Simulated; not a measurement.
# Single-point calculation of SiO$_{2}$ (charge −1)

System: SiO$_{2}$ (P6₄22, 9 atoms in the cell, total charge −1).
Method: DFT, r2SCAN, plane waves, PAW, no spin polarisation.

The structure derives from a Materials Project entry. Figures and captions count atoms from 1; the log counts them from 0 in places.

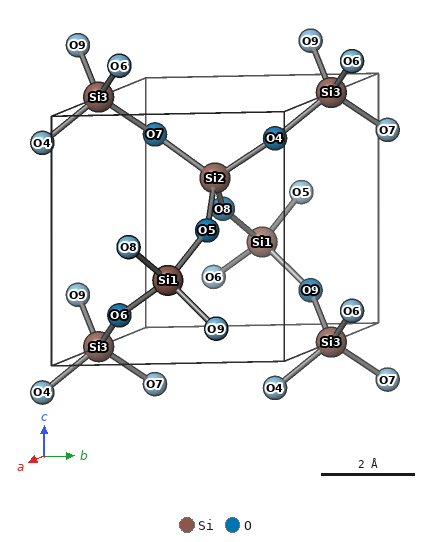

Fig. 1: The input geometry (ball-and-stick view of the cell of the calculation, seen slightly off an axis; neighbours outside the cell are drawn fainter; atoms are numbered from 1 in the order of the input). An atom can appear more than once, as a periodic image. Near neighbours in the periodic cell (some may lie outside the picture): Si has 4 O at 1.60 Å; O has 2 Si at 1.60 Å.

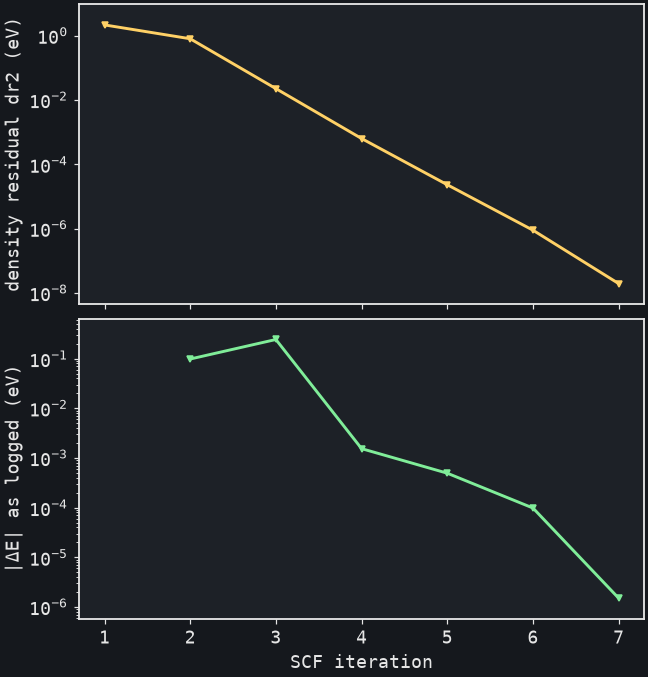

Fig. 2: Convergence of the self-consistent field: density residual dr2 and size of the energy change against the SCF iteration. The residual falls at every step.

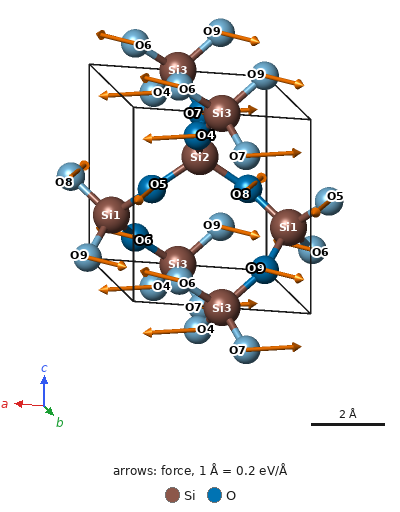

Fig. 3: Forces on the atoms as orange arrows (ball-and-stick view of the cell of the calculation, seen at an oblique angle; neighbours outside the cell are drawn fainter; atoms are numbered from 1 in the order of the input). The largest act on all 6 O atoms (0.31 eV/Å). The geometry is not a stationary point of this energy.

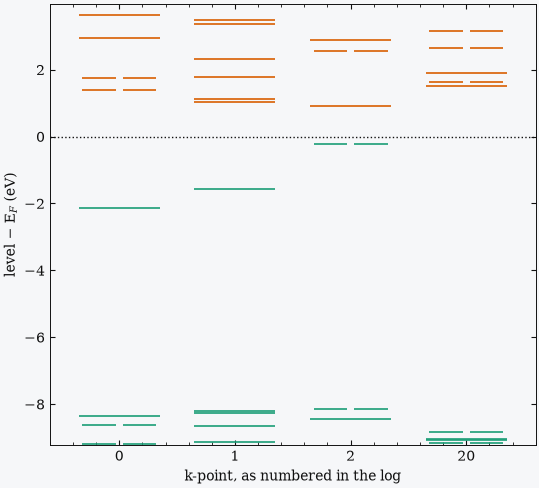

Fig. 4: Kohn–Sham levels near the Fermi level (dotted) at the few k-points that the log prints; levels within 0.02 eV of each other stand side by side. The system is metallic on the full mesh.

These pictures come from the run below.

**Input file**
```yaml
crystal:
  lattice:
    - [5.0596778423, 0.0, 0.0]
    - [-2.5298389212, 4.3818095464, 0.0]
    - [0.0, 0.0, 5.4856747715]
  atoms:
    - { symbol: Si, position: [0.0, 0.5, 0.3333333333] }
    - { symbol: Si, position: [0.5, 0.5, 0.6666666667] }
    - { symbol: Si, position: [0.5, 0.0, 0.0] }
    - { symbol: O, position: [0.5848537206, 0.7924268603, 0.8333333333] }
    - { symbol: O, position: [0.7924268603, 0.5848537206, 0.5] }
    - { symbol: O, position: [0.7924268603, 0.2075731397, 0.1666666667] }
    - { symbol: O, position: [0.4151462794, 0.2075731397, 0.8333333333] }
    - { symbol: O, position: [0.2075731397, 0.4151462794, 0.5] }
    - { symbol: O, position: [0.2075731397, 0.7924268603, 0.1666666667] }
basis:
  ecutwfc: 500
kpoints:
  mp_grid: { grid: [6, 6, 4] }
hamiltonian:
  xc: r2scan
scf:
  occupations: { method: gaussian, width: 0.02 }
output:
  forces: true
  eigenvalues: true
  stress: true
total_charge: -1
```

Command:
```bash
dft run input.yaml --threads 2 --pin off --max-ram 5120MiB --backend cpu --events-out ev --progress --plain --runs-dir out
```

**Output**
```
Engine: dft, aarch64-unknown-linux-gnu
Pseudopotentials: kind: paw
Pseudopotential: Si, paw, valence charge 4, recommended cutoff 500 eV (meta_gga), Si.paw
Pseudopotential: O, paw, valence charge 6, recommended cutoff 500 eV (meta_gga), O.paw
Functional definition: r2SCAN
  parameter k0 = 0.174
  parameter k1 = 0.065
  parameter a1 = 4.9479
  exchange = r2scan_x(k0 = k0, k1 = k1, a1 = a1)
  correlation = r2scan_c
Crystal: 9 atoms, lattice volume = 121.620 Å³
Basis set: ecut = 500 eV, 3099 PW (Γ), exchange–correlation on 160×160×180 points (64 copies of the dense FFT grid, shifted against one another)
Bands: 34, of which v1, the nominal top of the filled ones, is band 25 counted from 1 (24 counted from 0)
Symmetry: 12 space group operations
Space group: P6422 (ITA 181), of the structure as read, at distance tolerance 5.0e-5 Å
k-points: 21 of 144 (time reversal used)
Non-local potential: Si, projectors of the file, l = 0: 2, l = 1: 2, l = 2: 2
Non-local potential: O, projectors of the file, l = 0: 2, l = 1: 2, l = 2: 1
PAW form: soft (Blöchl's): semilocal exchange-correlation on the pseudo side does not see the compensation charge
PAW frozen core: Si, regenerated for the run's functional (the file was generated under x = pbe(κ = 0.804, μ = 0.2195149727645171), c = pbe(β = 0.06672455060314922))
PAW frozen core: O, regenerated for the run's functional (the file was generated under x = pbe(κ = 0.804, μ = 0.2195149727645171), c = pbe(β = 0.06672455060314922))
PAW one-centre angular grid: Si, 302 points (default); XC on 160 Gauss nodes
PAW one-centre angular grid: O, 302 points (default); XC on 160 Gauss nodes
Initial density: superposition of atomic densities (neutral atoms scaled as one to the charged cell's electrons: chi_scale 0, normalization atom), corrected by the library's trained network
Initial wavefunctions: pseudopotential atomic-orbital guess
Functional: x = r2scan, c = r2scan; τ floored in thin density (d = 2e-4 eV/Å³)
SCF iter   1: F=—  HF=-5331.578821 eV  |F-HF|=—  |Δ(HF+E_count)|=         —  Δρ=4.27e-2  dr2=2.16e0  dr2_τ=4.99e-1  ethr=1.77e-3  ⟨swp⟩=7.2  Hψ=3932  notcnv=0  defer=2
preconditioner: auto → LDOS  [insulator: Δε(μ)=0.073 eV  Ē_g=13.682 eV  σ=0.020 eV  W_gap=0.67  n_scr=22 (ndim 8)  ℏωp=20.5 eV  f_vac=0.188  D(μ)=1.08/eV (n_scr^D=2)  ε∞_Penn≈3.2  β→1.0]
SCF iter   2: F=—  HF=-5331.480535 eV  |F-HF|=—  |Δ(HF+E_count)|=   9.83e-2  Δρ=3.24e-2  dr2=8.02e-1  dr2_τ=1.50e-1  ethr=1.77e-3  ⟨swp⟩=3.2  Hψ=1658  notcnv=0  defer=71
SCF iter   3: F=—  HF=-5331.237418 eV  |F-HF|=—  |Δ(HF+E_count)|=   2.43e-1  Δρ=4.54e-3  dr2=2.26e-2  dr2_τ=1.86e-3  ethr=1.64e-3  ⟨swp⟩=2.7  Hψ=1341  notcnv=0  defer=50
automatic band count: iteration 3 solves 33 bands in place of 34: the levels show a gap, and the empty bands left out lie too high to hold charge; the band table lists the bands solved (type scf.n_extra_bands for more)
SCF iter   4: F=—  HF=-5331.238963 eV  |F-HF|=—  |Δ(HF+E_count)|=   1.54e-3  Δρ=7.84e-4  dr2=6.34e-4  dr2_τ=6.87e-5  ethr=4.62e-5  ⟨swp⟩=2.4  Hψ=1172  notcnv=0  defer=50
SCF iter   5: F=—  HF=-5331.239456 eV  |F-HF|=—  |Δ(HF+E_count)|=   4.93e-4  Δρ=1.39e-4  dr2=2.32e-5  dr2_τ=2.47e-6  ethr=1.29e-6  ⟨swp⟩=2.0  Hψ=1209  notcnv=0  defer=50
SCF iter   6: F=—  HF=-5331.239555 eV  |F-HF|=—  |Δ(HF+E_count)|=   9.81e-5  Δρ=2.59e-5  dr2=8.95e-7  dr2_τ=2.50e-8  ethr=4.73e-8  ⟨swp⟩=2.1  Hψ=1145  notcnv=0  defer=50
SCF iter   7: F=-5331.239556 eV  HF=-5331.239556 eV  |F-HF|=8.13e-9  |Δ(HF+E_count)|=   1.50e-6  Δρ=3.33e-6  dr2=1.96e-8  dr2_τ=7.34e-10  ethr=2.04e-10  ⟨swp⟩=13.1  Hψ=3755  notcnv=0
SCF 1 converged in 7 iterations: F = -5331.239556 eV  dr2 = 1.96e-8
  greatest PAW one-centre occupation: 0.877 electrons in one spin orbital (limit 2), on the O atom at site 7 (counted from 0), in its partial waves of l = 0
SCF converged after 7 iterations
Free energy (F): -5331.239556 eV
Harris-Foulkes:  -5331.239556 eV  (|F-HF|=8.13e-9)
Internal energy: -5331.239202 eV  (E = F + TS)
E sigma→0 (E₀):  -5331.239379 eV
Entropy (-TS):   -0.000354 eV (-0.039 meV/atom)
Fermi energy:    9.526301 eV
--- Per-component energies (eV) ---
  E_band       = -272.237319
  E_kinetic    = 1232.645303
  E_local      = -3164.676793  (includes V_loc(G=0)·N_el)
  E_nonlocal   = 356.626781
  E_hartree    = 1149.910686
  E_xc         = -609.197011
  E_vxc        = -807.013460  (∫ρ·V_xc dr)
  E_paw        = -2526.806768  (= ΣΔE_a)
  E_vpaw       = -239.908908  (= ΣTr[D̂ρ^β])
  E_aug_tail   = 0.006388  (compensation charges beyond the density's cutoff)
  E_vtau       = 50.264873  (kinetic-family band-sum trace: ∫τ·v_τ [+ j·A + Jᵃ·Aᵃ] dr)
  E_ewald      = -1769.326843
  E_core_change = -0.420944  (= ΣΔE_core)
  E_smearing   = -0.000354  (= −TS)
  E_closure    = -0.000000  (closes the sum)
  E_deformation_potential = -11.093768  (in the stress; not in F)
  Σ components = -5331.239556   (vs F -5331.239556, Δ=0.00e0)
--- Forces (eV/Å), atoms counted from 1 ---
  atom   1  Si     0.00000000    -0.00000000    -0.00000000
  atom   2  Si     0.00000000     0.00000000     0.00000000
  atom   3  Si    -0.00000000     0.00000000     0.00000000
  atom   4  O      0.27242212     0.15728298    -0.00000000
  atom   5  O     -0.00000000     0.31456597     0.00000000
  atom   6  O      0.27242212    -0.15728298     0.00000000
  atom   7  O     -0.27242212    -0.15728298     0.00000000
  atom   8  O      0.00000000    -0.31456597    -0.00000000
  atom   9  O     -0.27242212     0.15728298     0.00000000
  max |Σ_I F_I| component: 2.78e-17 eV/Å
--- Stress (GPa, compression-positive) ---
        4.713059      -0.000000      -0.000000
       -0.000000       4.713059       0.000000
       -0.000000       0.000000       4.994107
  P = ⅓ Tr σ = 4.8067 GPa (48.067 kbar)
--- Band table (eV; the first three rows and the last of 21) ---
  k-point 0: bands = ["-19.0724", "-17.5843", "-17.5843", "-17.0033", "-16.9820", "-16.9820", "-7.2891", "-7.2891", "-4.5030", "-4.1291", "-4.0626", "-4.0626", "-1.6774", "-1.5638", "-1.5638", "-1.2693", "-0.3760", "-0.3760", "-0.3690", "0.3418", "0.3418", "0.9068", "0.9068", "1.1832", "7.3779", "10.9194", "10.9194", "11.2779", "11.2779", "12.4760", "13.1685", "14.6301", "15.2198"]
  k-point 1: bands = ["-18.9567", "-18.1369", "-17.1222", "-16.9983", "-16.9865", "-16.9813", "-8.1596", "-6.1561", "-4.5670", "-4.4607", "-4.3726", "-3.5628", "-1.6363", "-1.5498", "-1.3234", "-1.0966", "-0.6511", "-0.4947", "-0.3944", "-0.3376", "0.3832", "0.8856", "1.2538", "1.3130", "7.9552", "10.5588", "10.6380", "11.2979", "11.8586", "12.8818", "13.0127", "14.1622", "14.7355"]
  k-point 2: bands = ["-18.6269", "-18.6269", "-16.9889", "-16.9879", "-16.9879", "-16.9361", "-8.4906", "-5.0883", "-5.0883", "-4.6168", "-4.6168", "-3.3046", "-1.4425", "-1.4425", "-1.1911", "-0.8732", "-0.8732", "-0.7588", "-0.7588", "-0.4635", "0.1597", "1.0930", "1.3788", "1.3788", "9.2990", "9.2990", "10.4349", "12.0695", "12.0695", "12.4007", "13.8809", "13.8809", "14.2114"]
  k-point 20: bands = ["-18.5689", "-17.9061", "-17.9061", "-17.0087", "-16.9953", "-16.9953", "-6.7132", "-6.7132", "-5.6463", "-4.0050", "-4.0050", "-3.7896", "-1.9910", "-1.6246", "-1.6246", "-0.8493", "-0.6566", "-0.6566", "0.3515", "0.3515", "0.4581", "0.4874", "0.6923", "0.6923", "11.0512", "11.1472", "11.1472", "11.4127", "12.1858", "12.1858", "12.6906", "12.6906", "13.5476"]
```

**Results in brief**

| quantity | value |
| --- | --- |
| outcome | converged |
| space group (tolerance 0.01 Å) | P6₄22 (181) |
| electrons treated | 49 |
| free energy | −5331.2396 eV |
| Fermi energy | 9.526 eV |
| gap on the k-point mesh | none (metallic) |
| pressure | 4.81 GPa |
| largest force (length of the vector) | 0.315 eV/Å |
| hardware | 2 threads of Arm Neoverse V1, 24 GiB of memory available, shared host |
| wall time | 8.6 s (CPU time 17 s) |
| peak memory | 0.64 GiB |

**Notes**

Settings chosen away from the usual ones: total_charge set to -1. The cell is charged and computed with a neutralising background, so its energy and pressure depend on the cell and aren't those of a real crystal. The cell holds an odd number of electrons but the run has no spin polarisation, so a band is left half filled.
